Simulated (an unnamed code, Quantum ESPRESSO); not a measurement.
## ScAs (Fm-3m): functionals and potentials for phonons

Wanted: the same phonon run on ScAs (Fm-3m) at several levels.

Method: DFT LDA, scalar-relativistic, plane waves, JTH PAW pseudopotentials, in Quantum ESPRESSO 7.5.

**1. Starting point**

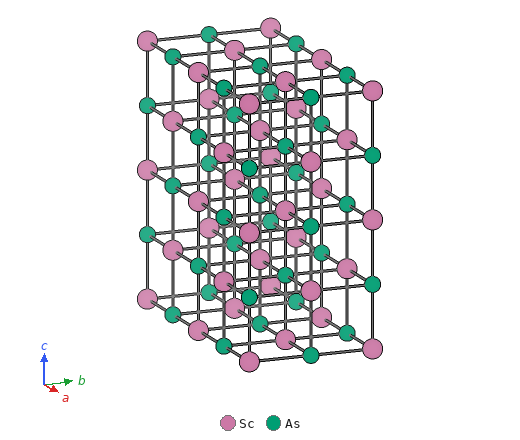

Start, viewed slightly off an axis; scandium pink, arsenic teal. 2×1×2 cells are drawn. This picture shows the conventional cell, with its axes. Some periodic images of atoms are drawn too.

**2. A first look**

A cheap run with smearing and empty bands tells whether the crystal has a gap, which decides between fixed occupations and smearing later on.

File probe.in:

```
&control
   calculation = 'scf'
   prefix = 'x'
   outdir = './tmp'
   pseudo_dir = './pseudo'
   tprnfor = .true.
   tstress = .true.
   verbosity = 'high'
/
&system
   ibrav = 0
   nat = 2
   ntyp = 2
   ecutwfc = 40.0
   ecutrho = 200.0
   occupations = 'smearing'
   smearing = 'gaussian'
   degauss = 0.01
/
&electrons
   conv_thr = 1.0d-07
   mixing_beta = 0.7
   electron_maxstep = 100
/
ATOMIC_SPECIES
 Sc     44.9559  Sc.upf
 As     74.9216  As.upf
CELL_PARAMETERS angstrom
    -2.732000000    0.000000000    2.732000000
     0.000000000    2.732000000    2.732000000
    -2.732000000    2.732000000    0.000000000
ATOMIC_POSITIONS crystal
 Sc     0.000000000   0.000000000   0.000000000
 As     0.500000000   0.500000000   0.500000000
K_POINTS automatic
 6 6 6 0 0 0
```

Launch:

```console
$ OMP_NUM_THREADS=1 mpirun -n 8 pw.x -nk 8 -in probe.in > probe.out
```

What it wrote:

```text
[banners, grids, parts of the stress and lines that vanish by symmetry left out]
Program PWSCF v.7.5
     file Sc.upf: wavefunction(s)  4S 3P 0P 3D 0D renormalized
     file As.upf: wavefunction(s)  4S 0S 0P 3D 0D renormalized
[...]
kinetic-energy cutoff     =      40.0000  Ry
     charge density cutoff     =     200.0000  Ry
     scf convergence threshold =      1.0E-07
[...]
Exchange-correlation= SLA PW NOGX NOGC
                           (   1   4   0   0   0   0   0)
[...]
48 Sym. Ops., with inversion, found
[...]
(     0          1          0      )
                  (     0          0          1      )
[...]
(  0.0000000  1.0000000  0.0000000 )
                  ( -0.0000000 -0.0000000  1.0000000 )
[...]
(     1          0         -1      )
[...]
( -0.0000000 -1.0000000 -0.0000000 )
[...]
(     0          1         -1      )
                  (     0          1          0      )
[...]
( -1.0000000  0.0000000  0.0000000 )
                  (  0.0000000  1.0000000 -0.0000000 )
[...]
number of k points=    16  Gaussian smearing, width (Ry)=  0.0100
[...]
End of self-consistent calculation
[...]
the Fermi energy is    10.4767 ev
!    total energy              =    -504.44255602 Ry
[...]
convergence has been achieved in   8 iterations
[...]
atom    1 type  1   force =     0.00000000    0.00000000    0.00000000
     atom    2 type  2   force =     0.00000000    0.00000000    0.00000000
[...]
Total force =     0.000000     Total SCF correction =     0.000000
[...]
total   stress  (Ry/bohr**3)                   (kbar)     P=      -52.68
[...]
XML data file, charge density, pseudopotentials, collected wavefunctions

   JOB DONE.
```

It took 2.1 s on 8 MPI ranks of Arm Neoverse V2, shared host.

This step gave:

```yaml
volume_per_atom: 20.39 Å³
pressure: -5.268 GPa
gap_on_the_k_mesh: 0 eV
```

No gap opens on this mesh, so smearing is kept; the start stands at -5.3 GPa.

**3. Relaxing the cell and atoms**

The harmonic expansion starts where the forces on the atoms vanish, and stress shifts the frequencies, so cell and atoms are relaxed with tight thresholds.

File relax.in:

```
&control
   calculation = 'vc-relax'
   prefix = 'x'
   outdir = './tmp'
   pseudo_dir = './pseudo'
   tprnfor = .true.
   tstress = .true.
   forc_conv_thr = 2.0d-05
   etot_conv_thr = 1.0d-07
   nstep = 40
/
&system
   ibrav = 0
   nat = 2
   ntyp = 2
   ecutwfc = 40.0
   ecutrho = 200.0
   occupations = 'smearing'
   smearing = 'mv'
   degauss = 0.02
/
&electrons
   conv_thr = 1.0d-11
   mixing_beta = 0.7
   electron_maxstep = 100
/
&ions
/
&cell
   press_conv_thr = 0.1
/
ATOMIC_SPECIES
 Sc     44.9559  Sc.upf
 As     74.9216  As.upf
CELL_PARAMETERS angstrom
    -2.732000000    0.000000000    2.732000000
     0.000000000    2.732000000    2.732000000
    -2.732000000    2.732000000    0.000000000
ATOMIC_POSITIONS crystal
 Sc     0.000000000   0.000000000   0.000000000
 As     0.500000000   0.500000000   0.500000000
K_POINTS automatic
 10 10 10 0 0 0
```

Launch:

```console
$ OMP_NUM_THREADS=1 mpirun -n 8 pw.x -nk 8 -in relax.in > relax.out
```

What it wrote:

```text
[banners, grids, parts of the stress and lines that vanish by symmetry left out]
[banner, memory and clock lines left out]
Program PWSCF v.7.5

[...]
kinetic-energy cutoff     =      40.0000  Ry
     charge density cutoff     =     200.0000  Ry
     scf convergence threshold =      1.0E-11
[...]
energy convergence thresh.=      1.0E-07
     force convergence thresh. =      2.0E-05
     press convergence thresh. =      1.0E-01
     Exchange-correlation= SLA PW NOGX NOGC
                           (   1   4   0   0   0   0   0)
[...]
48 Sym. Ops., with inversion, found
[...]
number of k points=    47  Marzari-Vanderbilt smearing, width (Ry)=  0.0200
[...]
End of self-consistent calculation
[...]
the Fermi energy is    10.7057 ev
!    total energy              =    -504.44290947 Ry
[...]
convergence has been achieved in  15 iterations
[...]
atom    1 type  1   force =     0.00000000    0.00000000   -0.00000000
     atom    2 type  2   force =    -0.00000000   -0.00000000    0.00000000
     Total force =     0.000000     Total SCF correction =     0.000000
[...]
total   stress  (Ry/bohr**3)                   (kbar)     P=      -52.91
[...]
number of bfgs steps    =   0
[...]
CELL_PARAMETERS (angstrom)
[...]
ATOMIC_POSITIONS (crystal)
Sc              -0.0000000000        0.0000000000        0.0000000000
As               0.5000000000        0.5000000000        0.5000000000
[...]
New effective cutoffs (rho, wfc):  203.22   40.72
[...]
End of self-consistent calculation
[...]
the Fermi energy is    11.0779 ev
!    total energy              =    -504.44501303 Ry
[...]
convergence has been achieved in  23 iterations
[...]
atom    1 type  1   force =     0.00000000    0.00000000    0.00000000
     atom    2 type  2   force =     0.00000000    0.00000000    0.00000000
     Total force =     0.000000     Total SCF correction =     0.000000
[...]
total   stress  (Ry/bohr**3)                   (kbar)     P=      -30.66
[...]
number of bfgs steps    =   1
[...]
CELL_PARAMETERS (angstrom)
[...]
ATOMIC_POSITIONS (crystal)
Sc              -0.0000000000        0.0000000000        0.0000000000
As               0.5000000000        0.5000000000        0.5000000000
[...]
New effective cutoffs (rho, wfc):  208.18   41.71
[...]
End of self-consistent calculation
[...]
the Fermi energy is    11.5878 ev
!    total energy              =    -504.44593719 Ry
[...]
convergence has been achieved in  28 iterations
[...]
atom    1 type  1   force =     0.00000000    0.00000000   -0.00000000
     atom    2 type  2   force =    -0.00000000   -0.00000000    0.00000000
     Total force =     0.000000     Total SCF correction =     0.000000
[...]
total   stress  (Ry/bohr**3)                   (kbar)     P=        3.13
[...]
number of bfgs steps    =   2
[...]
CELL_PARAMETERS (angstrom)
[...]
ATOMIC_POSITIONS (crystal)
[...]
New effective cutoffs (rho, wfc):  207.73   41.62
[...]
End of self-consistent calculation
[...]
the Fermi energy is    11.5407 ev
!    total energy              =    -504.44594578 Ry
[...]
convergence has been achieved in  20 iterations
[...]
atom    1 type  1   force =     0.00000000    0.00000000    0.00000000
     atom    2 type  2   force =    -0.00000000   -0.00000000   -0.00000000
     Total force =     0.000000     Total SCF correction =     0.000000
[...]
total   stress  (Ry/bohr**3)                   (kbar)     P=       -0.15
[...]
number of bfgs steps    =   3
[...]
CELL_PARAMETERS (angstrom)
[...]
ATOMIC_POSITIONS (crystal)
[...]
New effective cutoffs (rho, wfc):  207.75   41.63
[...]
End of self-consistent calculation
[...]
the Fermi energy is    11.5429 ev
!    total energy              =    -504.44594580 Ry
[...]
convergence has been achieved in  14 iterations
[...]
atom    1 type  1   force =    -0.00000000   -0.00000000   -0.00000000
     atom    2 type  2   force =     0.00000000    0.00000000    0.00000000
     Total force =     0.000000     Total SCF correction =     0.000000
[...]
total   stress  (Ry/bohr**3)                   (kbar)     P=        0.01
[...]
bfgs converged in   5 scf cycles and   4 bfgs steps
[...]
End of BFGS Geometry Optimization
     Final enthalpy           =    -504.4459458048 Ry
     File ./tmp/x.bfgs deleted, as requested
[...]
CELL_PARAMETERS (angstrom)
[...]
ATOMIC_POSITIONS (crystal)
Sc              -0.0000000000       -0.0000000000        0.0000000000
As               0.5000000000        0.5000000000        0.5000000000
[...]
Final scf calculation at the relaxed structure.
[...]
kinetic-energy cutoff     =      40.0000  Ry
     charge density cutoff     =     200.0000  Ry
     scf convergence threshold =      1.0E-13
[...]
press convergence thresh. =      1.0E-01
     Exchange-correlation= SLA PW NOGX NOGC
                           (   1   4   0   0   0   0   0)
[...]
48 Sym. Ops., with inversion, found
[...]
number of k points=    47  Marzari-Vanderbilt smearing, width (Ry)=  0.0200
[...]
c_bands:  1 eigenvalues not converged
     c_bands:  1 eigenvalues not converged
[...]
End of self-consistent calculation
[...]
the Fermi energy is    11.5430 ev
!    total energy              =    -504.44592913 Ry
[...]
convergence has been achieved in  11 iterations
[...]
atom    1 type  1   force =     0.00000000   -0.00000000    0.00000000
     atom    2 type  2   force =    -0.00000000   -0.00000000   -0.00000000
     Total force =     0.000000     Total SCF correction =     0.000000
[...]
total   stress  (Ry/bohr**3)                   (kbar)     P=       -0.08
[...]
XML data file, charge density, pseudopotentials, collected wavefunctions
```

The job ended after 26 s (8 MPI ranks).

The steps of the relaxation:

| step | energy less that of the first step (eV) | largest force (eV/Å) | pressure (GPa) | volume (Å³) |
| --- | --- | --- | --- | --- |
| 1 | 0.0000 | 0.0000 | -5.29 | 40.78 |
| 2 | -0.0286 | 0.0000 | -3.07 | 39.69 |
| 3 | -0.0412 | 0.0000 | 0.31 | 38.28 |
| 4 | -0.0413 | 0.0000 | -0.01 | 38.41 |
| 5 | -0.0413 | 0.0000 | 0.00 | 38.40 |
| 6 | -0.0411 | 0.0000 | -0.01 | 38.40 |

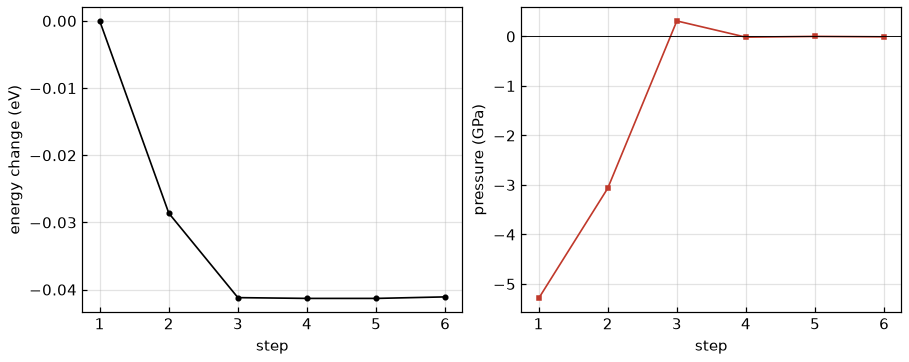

Energy and pressure along the relaxation.

| conventional cell, symmetrised | before | after | change |
| --- | --- | --- | --- |
| a (Å) | 5.464 | 5.356 | -2.0 % |
| b (Å) | 5.464 | 5.356 | -2.0 % |
| c (Å) | 5.464 | 5.356 | -2.0 % |
| volume (Å³/atom) | 20.39 | 19.20 | -5.8 % |

The relaxed structure:

```xyz
2
Lattice="-2.6778 0.0000 2.6778 0.0000 2.6778 2.6778 -2.6778 2.6778 0.0000" Properties=species:S:1:pos:R:3 pbc="T T T"
Sc    0.0000    0.0000    0.0000
As   -2.6778    2.6778    2.6778
```

The last row of the table of steps is pw.x's closing run on a basis chosen anew for the final cell, so its energy can jump.

Numbers from this step:

| Item | Value |
| --- | --- |
| volume per atom | 19.20 Å³ |
| pressure | -0.008 GPa |

The volume changes by -5.8 % from the cell with which this run began.

**4. Ground state**

The response is built on this ground state, so it is converged far tighter than an energy would need. Smearing stays on, as the first look found no gap above 0.3 eV.

File scf.in:

```
&control
   calculation = 'scf'
   prefix = 'x'
   outdir = './tmp'
   pseudo_dir = './pseudo'
   tprnfor = .true.
   tstress = .true.
/
&system
   ibrav = 0
   nat = 2
   ntyp = 2
   ecutwfc = 40.0
   ecutrho = 200.0
   occupations = 'smearing'
   smearing = 'mv'
   degauss = 0.02
/
&electrons
   conv_thr = 1.0d-12
   mixing_beta = 0.7
   electron_maxstep = 100
/
ATOMIC_SPECIES
 Sc     44.9559  Sc.upf
 As     74.9216  As.upf
CELL_PARAMETERS angstrom
    -2.677784454    0.000000000    2.677784454
     0.000000000    2.677784454    2.677784454
    -2.677784454    2.677784454    0.000000000
ATOMIC_POSITIONS crystal
 Sc     0.000000000   0.000000000   0.000000000
 As     0.500000000   0.500000000   0.500000000
K_POINTS automatic
 12 12 12 0 0 0
```

Launch:

```console
$ OMP_NUM_THREADS=1 mpirun -n 8 pw.x -nk 8 -in scf.in > scf.out
```

What it wrote:

```text
[banners, grids, parts of the stress and lines that vanish by symmetry left out]
[banner, memory and clock lines left out]
Program PWSCF v.7.5

[...]
kinetic-energy cutoff     =      40.0000  Ry
     charge density cutoff     =     200.0000  Ry
     scf convergence threshold =      1.0E-12
[...]
Exchange-correlation= SLA PW NOGX NOGC
                           (   1   4   0   0   0   0   0)
[...]
48 Sym. Ops., with inversion, found
[...]
number of k points=    72  Marzari-Vanderbilt smearing, width (Ry)=  0.0200
[...]
End of self-consistent calculation
[...]
the Fermi energy is    11.5114 ev
!    total energy              =    -504.44581584 Ry
[...]
convergence has been achieved in  14 iterations
[...]
atom    1 type  1   force =     0.00000000    0.00000000   -0.00000000
     atom    2 type  2   force =    -0.00000000   -0.00000000    0.00000000
     Total force =     0.000000     Total SCF correction =     0.000000
[...]
total   stress  (Ry/bohr**3)                   (kbar)     P=        0.15
[...]
XML data file, charge density, pseudopotentials, collected wavefunctions
```

The job ended after 5.9 s (8 MPI ranks).

This step gave:

* pressure: 0.015 GPa

The cell stands at 0.015 GPa, close enough for phonons.

**5. Zone-centre response**

At q = 0 one unit cell holds all displacements; symmetry groups them into irreducible representations that are solved one by one. With smeared occupations no response to a homogeneous field can be asked.

File ph.in:

```
phonons
&inputph
   prefix = 'x'
   outdir = './tmp'
   fildyn = 'g.dyn'
   tr2_ph = 1.0d-18
   alpha_mix(1) = 0.4
   nmix_ph = 8
/
0.000000000 0.000000000 0.000000000
```

Launch:

```console
$ OMP_NUM_THREADS=1 mpirun -n 8 ph.x -nk 8 -in ph.in > ph.out
```

What it wrote:

```text
[banners, grids, parts of the stress and lines that vanish by symmetry left out]
[banner, memory and clock lines left out]
Program PHONON v.7.5

     ./tmp/x.save/

     file Sc.upf: wavefunction(s)  4S 3P 0P 3D 0D renormalized
     file As.upf: wavefunction(s)  4S 0S 0P 3D 0D renormalized

     IMPORTANT: XC functional enforced from input :
     Exchange-correlation= PW
                           (   1   4   0   0   0   0   0)
     Any further DFT definition will be discarded
     Please, verify this is what you really want

     G-vector sticks info

     Check: negative core charge=   -0.000008
     Reading collected, re-writing distributed wavefunctions in ./tmp/

     Number and degeneracy of irreps per q-point
       N         xq(1)         xq(2)         xq(3)   N irreps
       1   0.000000000   0.000000000   0.000000000       2
        3   3

     Calculation of q =    0.0000000   0.0000000   0.0000000

     phonons

     bravais-lattice index     =            0
     lattice parameter (alat)  =       7.1563  a.u.
     unit-cell volume          =     259.1513 (a.u.)^3
     number of atoms/cell      =            2
     number of atomic types    =            2
     kinetic-energy cut-off    =      40.0000  Ry
     charge density cut-off    =     200.0000  Ry
     convergence threshold     =      1.0E-18
     beta                      =       0.4000
     number of iterations used =            8
     Exchange-correlation= PW
                           (   1   4   0   0   0   0   0)

     celldm(1)=    7.15632  celldm(2)=    0.00000  celldm(3)=    0.00000
     celldm(4)=    0.00000  celldm(5)=    0.00000  celldm(6)=    0.00000

     crystal axes: (cart. coord. in units of alat)
               a(1) = ( -0.7071  0.0000  0.7071 )
               a(2) = (  0.0000  0.7071  0.7071 )
               a(3) = ( -0.7071  0.7071  0.0000 )

     reciprocal axes: (cart. coord. in units 2 pi/alat)
               b(1) = ( -0.7071 -0.7071  0.7071 )
               b(2) = (  0.7071  0.7071  0.7071 )
               b(3) = ( -0.7071  0.7071 -0.7071 )

     Atoms inside the unit cell:

     Cartesian axes

     site n.  atom      mass           positions (alat units)
        1  Sc     44.9559   tau(    1) = (    0.00000    0.00000    0.00000  )
        2  As     74.9216   tau(    2) = (   -0.70711    0.70711    0.70711  )

     Computing dynamical matrix for
                    q = (   0.0000000   0.0000000   0.0000000 )

     49 Sym.Ops. (with q -> -q+G )

     G cutoff =  259.4473  (  12339 G-vectors)     FFT grid: ( 36, 36, 36)
     G cutoff =  207.5579  (   8801 G-vectors)  smooth grid: ( 30, 30, 30)

     number of k points=    72  Marzari-Vanderbilt smearing, width (Ry)=  0.0200
                       cart. coord. in units 2pi/alat
        k(    1) = (   0.0000000   0.0000000   0.0000000), wk =   0.0011574
        k(    2) = (  -0.0589256   0.0589256  -0.0589256), wk =   0.0092593
        k(    3) = (  -0.1178511   0.1178511  -0.1178511), wk =   0.0092593
        [... further k-points left out ...]

     PseudoPot. # 1 for Sc read from file:
     ./pseudo/Sc.upf
     Pseudo is Projector augmented-wave + core cor, Zval = 11.0
     Shape of augmentation charge: BESSEL
     Using radial grid of 1021 points,  6 beta functions with:
                l(1) =   0
                l(2) =   0
                l(3) =   1
                l(4) =   1
                l(5) =   2
                l(6) =   2
     Q(r) pseudized with 0 coefficients

     PseudoPot. # 2 for As read from file:
     ./pseudo/As.upf
     Pseudo is Projector augmented-wave + core cor, Zval = 15.0
     Shape of augmentation charge: BESSEL
     Using radial grid of 1057 points,  6 beta functions with:
                l(1) =   0
                l(2) =   0
                l(3) =   1
                l(4) =   1
                l(5) =   2
                l(6) =   2
     Q(r) pseudized with 0 coefficients

     Mode symmetry, O_h (m-3m)  point group:

     Atomic displacements:
     There are    2 irreducible representations

     Representation     1      3 modes -  To be done

     Representation     2      3 modes -  To be done

     Alpha used in Ewald sum =   1.9000

     Representation #   1 modes #   1   2   3

     Self-consistent Calculation
      thresh= 1.000E-02 alpha_mix =  0.400 |ddv_scf|^2 =  6.730E-06
      thresh= 2.594E-04 alpha_mix =  0.400 |ddv_scf|^2 =  6.542E-07
      thresh= 8.089E-05 alpha_mix =  0.400 |ddv_scf|^2 =  2.323E-08
      thresh= 1.524E-05 alpha_mix =  0.400 |ddv_scf|^2 =  9.777E-10
      thresh= 3.127E-06 alpha_mix =  0.400 |ddv_scf|^2 =  8.006E-12
      thresh= 2.829E-07 alpha_mix =  0.400 |ddv_scf|^2 =  1.601E-12
      thresh= 1.265E-07 alpha_mix =  0.400 |ddv_scf|^2 =  2.982E-14
      thresh= 1.727E-08 alpha_mix =  0.400 |ddv_scf|^2 =  8.771E-17
      thresh= 9.365E-10 alpha_mix =  0.400 |ddv_scf|^2 =  2.412E-17
      thresh= 4.911E-10 alpha_mix =  0.400 |ddv_scf|^2 =  1.568E-20

     End of self-consistent calculation

     Convergence has been achieved

     Representation #   2 modes #   4   5   6

     Self-consistent Calculation
      thresh= 1.000E-02 alpha_mix =  0.400 |ddv_scf|^2 =  2.690E-06
      thresh= 1.640E-04 alpha_mix =  0.400 |ddv_scf|^2 =  1.513E-07
      thresh= 3.890E-05 alpha_mix =  0.400 |ddv_scf|^2 =  1.315E-09
      thresh= 3.626E-06 alpha_mix =  0.400 |ddv_scf|^2 =  3.233E-11
      thresh= 5.686E-07 alpha_mix =  0.400 |ddv_scf|^2 =  3.575E-12
      thresh= 1.891E-07 alpha_mix =  0.400 |ddv_scf|^2 =  5.297E-13
      thresh= 7.278E-08 alpha_mix =  0.400 |ddv_scf|^2 =  7.989E-15
      thresh= 8.938E-09 alpha_mix =  0.400 |ddv_scf|^2 =  1.086E-16
      thresh= 1.042E-09 alpha_mix =  0.400 |ddv_scf|^2 =  8.456E-19

     End of self-consistent calculation

     Convergence has been achieved

     Number of q in the star =    1
     List of q in the star:
          1   0.000000000   0.000000000   0.000000000

     Diagonalizing the dynamical matrix

     q = (    0.000000000   0.000000000   0.000000000 )

 **************************************************************************
     freq (    1) =      -0.039714 [THz] =      -1.324726 [cm-1]
     freq (    2) =      -0.039714 [THz] =      -1.324726 [cm-1]
     freq (    3) =      -0.039714 [THz] =      -1.324726 [cm-1]
     freq (    4) =       7.699842 [THz] =     256.839072 [cm-1]
     freq (    5) =       7.699842 [THz] =     256.839072 [cm-1]
     freq (    6) =       7.699842 [THz] =     256.839072 [cm-1]
 **************************************************************************

     Mode symmetry, O_h (m-3m)  point group:

     freq (   1-   3) =         -1.3  [cm-1]   --> T_1u G_15  G_4- I
     freq (   4-   6) =        256.8  [cm-1]   --> T_1u G_15  G_4- I
```

Elapsed: 78 s, on 8 MPI ranks; 10 min of CPU time.

Numbers from this step:

```
largest acoustic frequency at the zone centre before the sum rule : -1.32 cm⁻¹
highest optical zone-centre mode (no LO-TO term)                  : 256.8 cm⁻¹
lowest optical zone-centre mode                                   : 256.8 cm⁻¹
```

The acoustic modes at Γ come out as far as 1.3 cm⁻¹ from zero, where they should vanish, a small numerical error.

[end of part 1 of 2]

[Host names and launcher messages were left out of these logs when they were recorded.]

[Logs are printed without paths, hosts, clocks, repeated set-up lines and the standing remarks that a program may print on its own settings, such as how far it seeks lower states.]

[Hosts, paths, dates, database ids (printed as entryN), source tags and the programs' standing remarks are cut or masked in the printed files.]
